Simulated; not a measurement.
## Geometry relaxation, with input and output: SrNbO₃ (part 1 of 3)

System: SrNbO₃ (20 atoms in the cell).
Method: DFT r2SCAN, scalar-relativistic, plane waves, PAW, no spin polarisation.

The structure derives from an entry of the Crystallography Open Database.

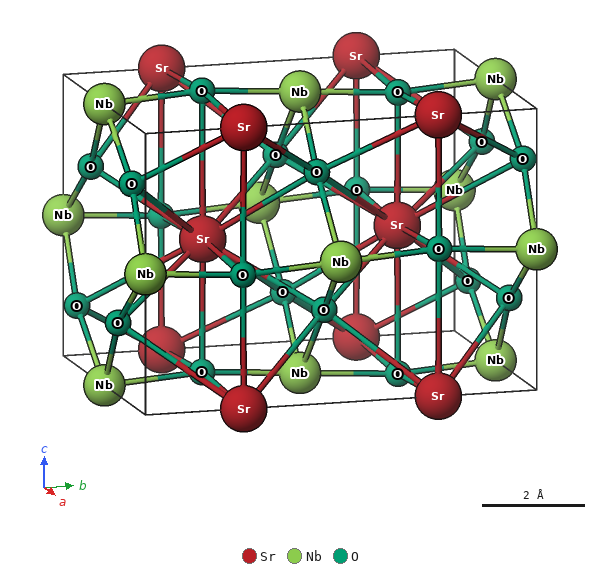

**Figure 1.** The structure as given in the input (ball-and-stick view of the cell of the calculation, seen slightly off an axis). An atom can appear more than once, as a periodic image.

**The input**
```yaml
crystal:
  lattice:
    - [5.6894, 0.0, 0.0]
    - [0.0, 8.0684, 0.0]
    - [0.0, 0.0, 5.6944]
  atoms:
    - { symbol: Sr, position: [0.0059, 0.25, 0.001] }
    - { symbol: Sr, position: [0.4941, 0.75, 0.501] }
    - { symbol: Sr, position: [0.5059, 0.25, 0.499] }
    - { symbol: Sr, position: [0.9941, 0.75, 0.999] }
    - { symbol: Nb, position: [0.0, 0.0, 0.5] }
    - { symbol: Nb, position: [0.5, 0.0, 0.0] }
    - { symbol: Nb, position: [0.5, 0.5, 0.0] }
    - { symbol: Nb, position: [0.0, 0.5, 0.5] }
    - { symbol: O, position: [0.4973, 0.25, 0.0246] }
    - { symbol: O, position: [0.0027, 0.75, 0.5246] }
    - { symbol: O, position: [0.9973, 0.25, 0.4754] }
    - { symbol: O, position: [0.5027, 0.75, 0.9754] }
    - { symbol: O, position: [0.2695, 0.0135, 0.7282] }
    - { symbol: O, position: [0.2305, 0.9865, 0.2282] }
    - { symbol: O, position: [0.7695, 0.4865, 0.7718] }
    - { symbol: O, position: [0.7305, 0.5135, 0.2718] }
    - { symbol: O, position: [0.7305, 0.9865, 0.2718] }
    - { symbol: O, position: [0.7695, 0.0135, 0.7718] }
    - { symbol: O, position: [0.2305, 0.5135, 0.2282] }
    - { symbol: O, position: [0.2695, 0.4865, 0.7282] }
basis:
  ecutwfc: 500
kpoints:
  mp_grid: { grid: [6, 6, 6] }
hamiltonian:
  xc: r2scan
scf:
  occupations: { method: gaussian, width: 0.1 }
output:
  forces: true
  stress: true
  eigenvalues: true
  write_density: true
  write_potential: true
  elf: true
  volumetric_format: npy
relax:
  adjacent_minimum: "off"
  f_tol: 0.005
  max_steps: 80
  cell: { stress_tol: 0.05 }
```

Hardware: 8 threads of Intel Xeon @ 2.70GHz, 189 GiB of memory available, shared host.

Launch command:
```bash
dft run input.yaml --threads 8 --pin off --max-ram 22528MiB --backend cpu --events-out ev --progress --plain --runs-dir out
```

**Log**
```
Engine: dft, x86_64-unknown-linux-gnu
Pseudopotentials: kind: paw
Pseudopotential: Sr, paw, valence charge 10, recommended cutoff 500 eV (meta_gga), Sr.paw
Pseudopotential: Nb, paw, valence charge 13, recommended cutoff 500 eV (meta_gga), Nb.paw
Pseudopotential: O, paw, valence charge 6, recommended cutoff 500 eV (meta_gga), O.paw
Functional definition: r2SCAN
  parameter k0 = 0.174
  parameter k1 = 0.065
  parameter a1 = 4.9479
  exchange = r2scan_x(k0 = k0, k1 = k1, a1 = a1)
  correlation = r2scan_c
Crystal: 20 atoms, lattice volume = 261.398 Å³
Basis set: ecut = 500 eV, 6617 PW (Γ), exchange–correlation on 180×240×180 points (64 copies of the dense FFT grid, shifted against one another)
Bands: 102, of which v1, the nominal top of the filled ones, is band 82 counted from 1 (81 counted from 0)
Symmetry: 8 space group operations
Space group: Pnma (ITA 62), of the structure as read, at distance tolerance 6.4e-5 Å
k-points: 64 of 216
Non-local potential: Sr, projectors of the file, l = 0: 3, l = 1: 2, l = 2: 2
Non-local potential: Nb, projectors of the file, l = 0: 3, l = 1: 2, l = 2: 2, l = 3: 1
Non-local potential: O, projectors of the file, l = 0: 2, l = 1: 2, l = 2: 1
PAW form: soft (Blöchl's): semilocal exchange-correlation on the pseudo side does not see the compensation charge
PAW frozen core: Sr, regenerated for the run's functional (the file was generated under x = pbe(κ = 0.804, μ = 0.2195149727645171), c = pbe(β = 0.06672455060314922))
PAW frozen core: Nb, regenerated for the run's functional (the file was generated under x = pbe(κ = 0.804, μ = 0.2195149727645171), c = pbe(β = 0.06672455060314922))
PAW frozen core: O, regenerated for the run's functional (the file was generated under x = pbe(κ = 0.804, μ = 0.2195149727645171), c = pbe(β = 0.06672455060314922))
PAW one-centre angular grid: Sr, 302 points (default); XC on 160 Gauss nodes
PAW one-centre angular grid: Nb, 590 points (default); XC on 160 Gauss nodes
PAW one-centre angular grid: O, 302 points (default); XC on 160 Gauss nodes
Initial density: superposition of atomic densities (neutral atoms: chi_scale 0, normalization atom), corrected by the library's trained network
Initial wavefunctions: pseudopotential atomic-orbital guess
Functional: x = r2scan, c = r2scan; τ floored in thin density (d = 2e-4 eV/Å³)
SCF iter   1: F=—  HF=-39328.352862 eV  |F-HF|=—  |Δ(HF+E_count)|=         —  Δρ=1.19e-2  dr2=4.54e-1  dr2_τ=9.57e-1  ethr=1.77e-3  ⟨swp⟩=9.3  Hψ=32625  notcnv=0  defer=110
preconditioner: auto → Kerker (q_TF=auto, 2.524 Å⁻¹)  [metal: Δε(μ)=0.027 eV  Ē_g=14.178 eV  σ=0.100 eV  W_gap=0.15  n_scr=66 (ndim 8)  ℏωp=25.6 eV  f_vac=0.000  D(μ)=5.24/eV (n_scr^D=28)]
SCF iter   2: F=—  HF=-39328.702265 eV  |F-HF|=—  |Δ(HF+E_count)|=   3.49e-1  Δρ=5.71e-3  dr2=5.95e-2  dr2_τ=1.29e-2  ethr=2.77e-4  ⟨swp⟩=2.0  Hψ=11963  notcnv=0  defer=709
SCF iter   3: F=—  HF=-39328.695048 eV  |F-HF|=—  |Δ(HF+E_count)|=   7.22e-3  Δρ=2.08e-3  dr2=6.69e-3  dr2_τ=7.61e-4  ethr=3.63e-5  ⟨swp⟩=2.2  Hψ=9047  notcnv=0  defer=709
SCF iter   4: F=—  HF=-39328.695109 eV  |F-HF|=—  |Δ(HF+E_count)|=   6.08e-5  Δρ=4.27e-4  dr2=4.37e-4  dr2_τ=4.70e-5  ethr=4.08e-6  ⟨swp⟩=3.0  Hψ=11674  notcnv=0  defer=709
SCF iter   5: F=—  HF=-39328.695191 eV  |F-HF|=—  |Δ(HF+E_count)|=   8.23e-5  Δρ=9.20e-5  dr2=2.48e-5  dr2_τ=2.39e-6  ethr=2.66e-7  ⟨swp⟩=2.0  Hψ=8966  notcnv=0  defer=709
SCF iter   6: F=—  HF=-39328.694932 eV  |F-HF|=—  |Δ(HF+E_count)|=   2.59e-4  Δρ=2.40e-5  dr2=1.88e-6  dr2_τ=2.06e-7  ethr=1.51e-8  ⟨swp⟩=2.0  Hψ=10787  notcnv=0  defer=709
SCF iter   7: F=-39328.694933 eV  HF=-39328.694933 eV  |F-HF|=9.88e-9  |Δ(HF+E_count)|=   5.03e-7  Δρ=4.84e-6  dr2=5.84e-8  dr2_τ=6.81e-9  ethr=6.10e-11  ⟨swp⟩=18.5  Hψ=64020  notcnv=0
SCF 1 converged in 7 iterations: F = -39328.694933 eV  dr2 = 5.84e-8
  greatest PAW one-centre occupation: 1.001 electrons in one spin orbital (limit 2), on the Nb atom at site 7 (counted from 0), in its partial waves of l = 0
relax step   1: F+E_penalty+E_count = -39328.69493258 eV  Δ(F+E_penalty+E_count) = +0.000e0 eV  max|allowed force component| = 1.535e-1 eV/Å  Δτ_max = 0.0000 Å  P = +0.553 GPa  Ω = 261.398 Å³  (7 SCF iters, dr2 threshold 1.00e-7 eV, accepted)
Crystal: 20 atoms, lattice volume = 262.196 Å³
Basis set: ecut = 500 eV, 6645 PW (Γ), exchange–correlation on 180×240×180 points (64 copies of the dense FFT grid, shifted against one another)
Initial density: handed on by an earlier stage of this run
Initial wavefunctions: those handed on with the density
iter 1 solved again at ethr=2.29e-5 eV; its pass at ethr=3.10e-3 eV (dr2=3.75e-2 eV) is discarded
SCF iter   1: F=—  HF=-39328.628119 eV  |F-HF|=—  |Δ(HF+E_count)|=         —  Δρ=3.21e-3  dr2=3.83e-2  dr2_τ=3.79e-1  ethr=2.29e-5  ⟨swp⟩=3.0  Hψ=29776  notcnv=0
preconditioner: auto → Kerker (q_TF=auto, 2.523 Å⁻¹)  [metal: Δε(μ)=0.032 eV  Ē_g=13.969 eV  σ=0.100 eV  W_gap=0.18  n_scr=66 (ndim 8)  ℏωp=25.5 eV  f_vac=0.001  D(μ)=5.21/eV (n_scr^D=28)]
SCF iter   2: F=—  HF=-39328.698579 eV  |F-HF|=—  |Δ(HF+E_count)|=   7.05e-2  Δρ=1.92e-3  dr2=1.79e-2  dr2_τ=4.07e-4  ethr=2.29e-5  ⟨swp⟩=2.0  Hψ=12800  notcnv=0
SCF iter   3: F=—  HF=-39328.692560 eV  |F-HF|=—  |Δ(HF+E_count)|=   6.02e-3  Δρ=5.68e-4  dr2=1.60e-3  dr2_τ=1.78e-4  ethr=1.09e-5  ⟨swp⟩=2.3  Hψ=9584  notcnv=0
SCF iter   4: F=—  HF=-39328.693050 eV  |F-HF|=—  |Δ(HF+E_count)|=   4.90e-4  Δρ=3.22e-4  dr2=3.49e-4  dr2_τ=3.16e-5  ethr=9.73e-7  ⟨swp⟩=2.0  Hψ=9671  notcnv=0
SCF iter   5: F=—  HF=-39328.692776 eV  |F-HF|=—  |Δ(HF+E_count)|=   2.74e-4  Δρ=1.82e-4  dr2=8.09e-5  dr2_τ=1.29e-5  ethr=2.13e-7  ⟨swp⟩=2.0  Hψ=10266  notcnv=0
SCF iter   6: F=—  HF=-39328.692772 eV  |F-HF|=—  |Δ(HF+E_count)|=   4.04e-6  Δρ=5.27e-5  dr2=5.72e-6  dr2_τ=6.80e-7  ethr=4.93e-8  ⟨swp⟩=2.0  Hψ=10153  notcnv=0
SCF iter   7: F=-39328.692777 eV  HF=-39328.692778 eV  |F-HF|=4.93e-7  |Δ(HF+E_count)|=   5.96e-6  Δρ=2.12e-5  dr2=1.01e-6  dr2_τ=1.60e-7  ethr=8.97e-10  ⟨swp⟩=17.8  Hψ=63276  notcnv=0
SCF 2 converged in 7 iterations: F = -39328.692777 eV  dr2 = 1.01e-6
relax step   2: F+E_penalty+E_count = -39328.69277702 eV  Δ(F+E_penalty+E_count) = +2.156e-3 eV  max|allowed force component| = 1.442e-1 eV/Å  Δτ_max = 0.0417 Å  P = -0.094 GPa  Ω = 262.196 Å³  energy of the carried Pulay correction = -3.752e-4 eV  (7 SCF iters, dr2 threshold 1.47e-6 eV, rejected (line search))
Crystal: 20 atoms, lattice volume = 261.829 Å³
Basis set: ecut = 500 eV, 6633 PW (Γ), exchange–correlation on 180×240×180 points (64 copies of the dense FFT grid, shifted against one another)
iter 1 solved again at ethr=1.20e-5 eV; its pass at ethr=3.10e-3 eV (dr2=1.97e-2 eV) is discarded
SCF iter   1: F=—  HF=-39328.684762 eV  |F-HF|=—  |Δ(HF+E_count)|=         —  Δρ=2.33e-3  dr2=2.01e-2  dr2_τ=2.11e-1  ethr=1.20e-5  ⟨swp⟩=3.1  Hψ=29316  notcnv=0
preconditioner: auto → Kerker (q_TF=auto, 2.524 Å⁻¹)  [metal: Δε(μ)=0.024 eV  Ē_g=13.978 eV  σ=0.100 eV  W_gap=0.13  n_scr=66 (ndim 8)  ℏωp=25.6 eV  f_vac=0.001  D(μ)=5.31/eV (n_scr^D=36)]
SCF iter   2: F=—  HF=-39328.714567 eV  |F-HF|=—  |Δ(HF+E_count)|=   2.98e-2  Δρ=1.38e-3  dr2=9.80e-3  dr2_τ=2.18e-4  ethr=1.20e-5  ⟨swp⟩=2.0  Hψ=12794  notcnv=0
SCF iter   3: F=—  HF=-39328.711388 eV  |F-HF|=—  |Δ(HF+E_count)|=   3.18e-3  Δρ=4.30e-4  dr2=8.86e-4  dr2_τ=1.05e-4  ethr=5.97e-6  ⟨swp⟩=2.0  Hψ=9384  notcnv=0
SCF iter   4: F=—  HF=-39328.711653 eV  |F-HF|=—  |Δ(HF+E_count)|=   2.65e-4  Δρ=2.42e-4  dr2=1.94e-4  dr2_τ=1.58e-5  ethr=5.40e-7  ⟨swp⟩=2.0  Hψ=9700  notcnv=0
SCF iter   5: F=—  HF=-39328.711649 eV  |F-HF|=—  |Δ(HF+E_count)|=   4.32e-6  Δρ=1.38e-4  dr2=4.49e-5  dr2_τ=7.18e-6  ethr=1.18e-7  ⟨swp⟩=2.0  Hψ=10305  notcnv=0
SCF iter   6: F=—  HF=-39328.711641 eV  |F-HF|=—  |Δ(HF+E_count)|=   7.52e-6  Δρ=4.06e-5  dr2=3.15e-6  dr2_τ=3.41e-7  ethr=2.74e-8  ⟨swp⟩=2.0  Hψ=10235  notcnv=0
SCF iter   7: F=—  HF=-39328.711389 eV  |F-HF|=—  |Δ(HF+E_count)|=   2.52e-4  Δρ=7.94e-6  dr2=1.61e-7  dr2_τ=1.64e-8  ethr=1.92e-9  ⟨swp⟩=2.0  Hψ=11500  notcnv=0
SCF iter   8: F=—  HF=-39328.711389 eV  |F-HF|=—  |Δ(HF+E_count)|=   9.25e-8  Δρ=4.34e-6  dr2=3.89e-8  dr2_τ=6.43e-9  ethr=9.82e-11  ⟨swp⟩=2.0  Hψ=10500  notcnv=0
SCF iter   9: F=—  HF=-39328.711389 eV  |F-HF|=—  |Δ(HF+E_count)|=   2.63e-9  Δρ=1.52e-6  dr2=5.32e-9  dr2_τ=8.56e-10  ethr=2.37e-11  ⟨swp⟩=2.0  Hψ=10446  notcnv=0
SCF iter  10: F=—  HF=-39328.711389 eV  |F-HF|=—  |Δ(HF+E_count)|=  4.29e-10  Δρ=3.77e-7  dr2=3.37e-10  dr2_τ=4.10e-11  ethr=3.25e-12  ⟨swp⟩=2.0  Hψ=9825  notcnv=0
SCF iter  11: F=-39328.711389 eV  HF=-39328.711389 eV  |F-HF|=7.28e-12  |Δ(HF+E_count)|=  2.91e-10  Δρ=7.25e-8  dr2=2.04e-11  dr2_τ=1.08e-12  ethr=1.00e-12  ⟨swp⟩=12.0  Hψ=42637  notcnv=0
SCF 3 converged in 11 iterations: F = -39328.711389 eV  dr2 = 2.04e-11
  greatest PAW one-centre occupation: 1.001 electrons in one spin orbital (limit 2), on the Nb atom at site 5 (counted from 0), in its partial waves of l = 0
relax step   3: F+E_penalty+E_count = -39328.71138909 eV  Δ(F+E_penalty+E_count) = -1.646e-2 eV  max|allowed force component| = 2.597e-2 eV/Å  Δτ_max = 0.0209 Å  P = +0.068 GPa  Ω = 261.829 Å³  energy of the carried Pulay correction = -2.029e-4 eV  (11 SCF iters, accepted)
Crystal: 20 atoms, lattice volume = 261.680 Å³
iter 1 solved again at ethr=4.92e-6 eV; its pass at ethr=3.10e-3 eV (dr2=8.06e-3 eV) is discarded
SCF iter   1: F=—  HF=-39328.708914 eV  |F-HF|=—  |Δ(HF+E_count)|=         —  Δρ=2.40e-3  dr2=8.53e-3  dr2_τ=3.11e-1  ethr=4.92e-6  ⟨swp⟩=3.7  Hψ=30291  notcnv=0
preconditioner: auto → Kerker (q_TF=auto, 2.524 Å⁻¹)  [metal: Δε(μ)=0.013 eV  Ē_g=13.963 eV  σ=0.100 eV  W_gap=0.07  n_scr=66 (ndim 8)  ℏωp=25.6 eV  f_vac=0.001  D(μ)=5.44/eV (n_scr^D=36)]
SCF iter   2: F=—  HF=-39328.715214 eV  |F-HF|=—  |Δ(HF+E_count)|=   6.30e-3  Δρ=1.25e-3  dr2=3.65e-3  dr2_τ=2.62e-4  ethr=4.92e-6  ⟨swp⟩=2.0  Hψ=12790  notcnv=0
SCF iter   3: F=—  HF=-39328.714742 eV  |F-HF|=—  |Δ(HF+E_count)|=   4.72e-4  Δρ=4.31e-4  dr2=4.65e-4  dr2_τ=6.87e-5  ethr=2.23e-6  ⟨swp⟩=2.3  Hψ=10274  notcnv=0
SCF iter   4: F=—  HF=-39328.715020 eV  |F-HF|=—  |Δ(HF+E_count)|=   2.78e-4  Δρ=1.86e-4  dr2=7.36e-5  dr2_τ=1.02e-5  ethr=2.83e-7  ⟨swp⟩=2.0  Hψ=10418  notcnv=0
SCF iter   5: F=—  HF=-39328.714797 eV  |F-HF|=—  |Δ(HF+E_count)|=   2.23e-4  Δρ=1.03e-4  dr2=2.12e-5  dr2_τ=2.82e-6  ethr=4.49e-8  ⟨swp⟩=2.0  Hψ=10136  notcnv=0
SCF iter   6: F=—  HF=-39328.714802 eV  |F-HF|=—  |Δ(HF+E_count)|=   4.96e-6  Δρ=1.88e-5  dr2=6.20e-7  dr2_τ=5.60e-8  ethr=1.29e-8  ⟨swp⟩=2.0  Hψ=10278  notcnv=0
SCF iter   7: F=-39328.714802 eV  HF=-39328.714802 eV  |F-HF|=2.44e-8  |Δ(HF+E_count)|=   4.75e-7  Δρ=6.38e-6  dr2=6.33e-8  dr2_τ=1.24e-8  ethr=4.63e-11  ⟨swp⟩=15.2  Hψ=61294  notcnv=0
SCF 4 converged in 7 iterations: F = -39328.714802 eV  dr2 = 6.33e-8
relax step   4: F+E_penalty+E_count = -39328.71480228 eV  Δ(F+E_penalty+E_count) = -3.413e-3 eV  max|allowed force component| = 2.191e-3 eV/Å  Δτ_max = 0.0268 Å  P = -0.041 GPa  Ω = 261.680 Å³  energy of the carried Pulay correction = -1.328e-4 eV  (7 SCF iters, dr2 threshold 7.59e-8 eV, accepted)
Crystal: 20 atoms, lattice volume = 261.592 Å³
iter 1 solved again at ethr=1.58e-8 eV; its pass at ethr=3.10e-3 eV (dr2=2.58e-5 eV) is discarded
SCF iter   1: F=—  HF=-39328.715120 eV  |F-HF|=—  |Δ(HF+E_count)|=         —  Δρ=1.36e-4  dr2=2.42e-5  dr2_τ=8.50e-4  ethr=1.58e-8  ⟨swp⟩=3.0  Hψ=29550  notcnv=0
preconditioner: auto → Kerker (q_TF=auto, 2.524 Å⁻¹)  [metal: Δε(μ)=0.003 eV  Ē_g=13.963 eV  σ=0.100 eV  W_gap=0.01  n_scr=66 (ndim 8)  ℏωp=25.6 eV  f_vac=0.001  D(μ)=5.47/eV (n_scr^D=36)]
SCF iter   2: F=—  HF=-39328.714905 eV  |F-HF|=—  |Δ(HF+E_count)|=   2.15e-4  Δρ=7.61e-5  dr2=1.13e-5  dr2_τ=7.57e-7  ethr=1.48e-8  ⟨swp⟩=2.0  Hψ=11423  notcnv=0
SCF iter   3: F=—  HF=-39328.714904 eV  |F-HF|=—  |Δ(HF+E_count)|=   8.17e-7  Δρ=2.22e-5  dr2=1.38e-6  dr2_τ=2.11e-7  ethr=6.87e-9  ⟨swp⟩=2.0  Hψ=10483  notcnv=0
SCF iter   4: F=—  HF=-39328.714905 eV  |F-HF|=—  |Δ(HF+E_count)|=   8.37e-7  Δρ=1.20e-5  dr2=2.55e-7  dr2_τ=3.28e-8  ethr=8.44e-10  ⟨swp⟩=2.0  Hψ=10161  notcnv=0
SCF iter   5: F=—  HF=-39328.714905 eV  |F-HF|=—  |Δ(HF+E_count)|=   7.85e-8  Δρ=6.37e-6  dr2=9.20e-8  dr2_τ=1.01e-8  ethr=1.56e-10  ⟨swp⟩=2.0  Hψ=10465  notcnv=0
SCF iter   6: F=-39328.714905 eV  HF=-39328.714905 eV  |F-HF|=4.51e-10  |Δ(HF+E_count)|=  9.02e-10  Δρ=1.13e-6  dr2=2.88e-9  dr2_τ=1.55e-10  ethr=1.51e-11  ⟨swp⟩=12.1  Hψ=52983  notcnv=0
SCF 5 converged in 6 iterations: F = -39328.714905 eV  dr2 = 2.88e-9
```

The r2SCAN cell relaxation behind this (20 atoms in its input) needed 3.4 min (wall time) on 8 threads of Intel Xeon at 2.7 GHz. The machine was shared with other jobs. The program was a development build.
